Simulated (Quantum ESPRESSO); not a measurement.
# Sr₂RuO₄: crystal structure

Sr₂RuO₄ (space group I4/mmm, No. 139); a = 3.840 Å and c = 12.743 Å. Cell and atoms were relaxed with vdW-DF in Quantum ESPRESSO.

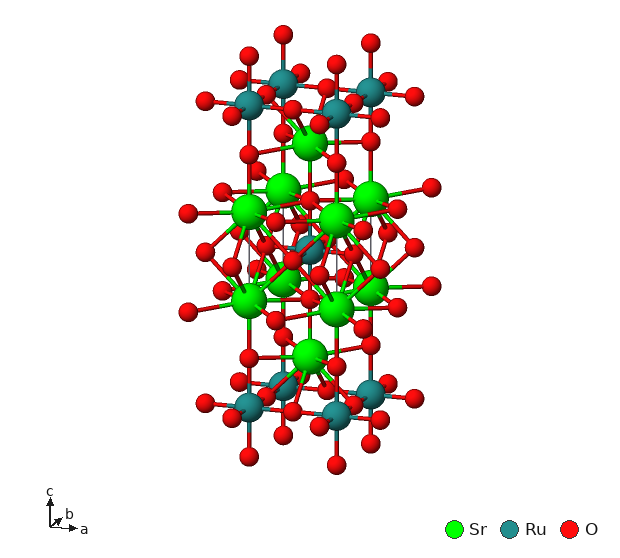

Atoms beyond the cell are drawn where they complete the neighbours of those inside.

Each Sr has nine O neighbours, one at 2.42 Å and eight at 2.69–2.72 Å. Around each Ru lie six O, at the corners of a distorted octahedron, four at 1.92 Å and two at 2.08 Å. The RuO₆ octahedra share corners with one another. The bonds link all atoms into one three-dimensional net.

With 2 formula units in a cell of 187.9 Å³ the density is 6.01 g/cm³.

The run (Quantum ESPRESSO's pw.x, cell relaxation, vdW-DF-cx, Sr2RuO4, 7 atoms, k-mesh 10×10×10, cutoff 612.3 eV) took 20 min on 4 MPI ranks of Arm Neoverse V1, shared host.

[This study's Quantum ESPRESSO runs used version 7.5.]
